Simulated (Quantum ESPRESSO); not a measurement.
# BN: gap against volume, fitted and tested on a withheld row

System: BN, 1 B and 1 N in the cell, space group F-43m. From the study “BN: band edges against volume”.

Method: DFT PBE, scalar-relativistic, plane waves, PseudoDojo norm-conserving pseudopotentials, table sr-pbe-0.4.1-standard (Quantum ESPRESSO 7.5). Settings shared by all rows: cutoff 84 Ry, 8×8×8 k-mesh, Gaussian occupations, smearing width 0.001 Ry, 12 bands. A parabola through the 5 volumes nearest rest with the conduction minimum at X gives dE_g/dlnV = -1.26 eV at V/V0 = 1, and the pressures give a bulk modulus of 372 GPa there, so the gap moves by 3 meV/GPa. Semilocal functionals usually give gaps that are too small, and light masses that are too light along with them. Without spin–orbit coupling the valence top is threefold; the coupling would split off one band and change the heavy-hole masses.

Each row is one run; the cell is scaled evenly and the fractional positions agree within 0.0002.

The table, with one value held back (times on 4 MPI ranks of Intel Xeon at 2.60GHz (Ice Lake), shared host):

```csv
volume (Å³/atom),gap (eV),time
5.2329,4.6789,3.2 s
5.4113,4.6398,3.3 s
5.5897,4.6012,3.4 s
5.7086,4.5757,3.5 s
5.8275,4.5502,3.5 s
5.9465,4.5250,3.5 s
6.0654,?,3.6 s
6.1843,4.4748,3.7 s
6.3033,4.4499,3.9 s
```

Q: What gap should the row at volume = 6.0654 Å³/atom hold? Fit a suitable law to the other rows.

**Law.** While the same band edges bound the gap, it moves smoothly with the deformation; a parabola in u = ln(V/5.8275) holds the slope and its change. In symbols, E_g = c0 + c1 u + c2 u², with gap in eV.

**Fit.** Least squares on 8 rows gives c0 = 4.55023, c1 = -1.24293 and c2 = -0.444841.

```csv
volume (Å³/atom),u,computed,fit,computed − fit
5.2329,-0.10762,4.6789,4.67884,0.00006
5.4113,-0.074099,4.6398,4.63989,-0.00009
5.5897,-0.041662,4.6012,4.60124,-0.00004
5.7086,-0.020614,4.5757,4.57566,0.00004
5.8275,0,4.5502,4.55023,-0.00003
5.9465,0.020215,4.5250,4.52492,0.00008
6.1843,0.059426,4.4748,4.47480,0.00000
6.3033,0.078485,4.4499,4.44994,-0.00004
```

The slope at u = 0 is -1.24 eV per unit of ln V, the volume deformation potential of the gap.

**Prediction.** At volume = 6.0654 Å³/atom, u = 0.040012, so the law predicts 4.49979 eV. The computed value is 4.4999 eV, 0.00011 above the prediction (under 0.1 % of it). The row lies between fitted rows, so this is an interpolation. The miss is 2.2 times the rms residual of the fit, 0.00005.

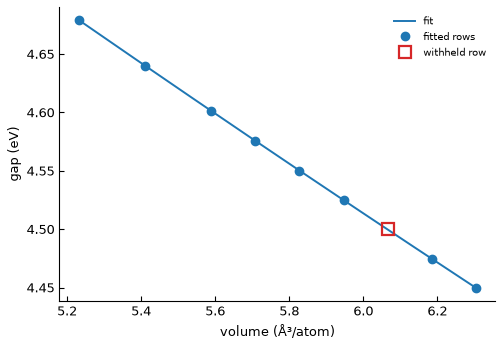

The rows, the fitted law and the withheld row.

[Launcher and loader lines and one remark on files are left out of these logs.]

[Logs are printed without paths, hosts, clocks, repeated set-up lines and the standing remarks that a program may print on its own settings, such as how far it seeks lower states.]

[Hosts, paths, dates, database ids (printed as entryN), source tags and the programs' standing remarks are cut or masked in the printed files.]
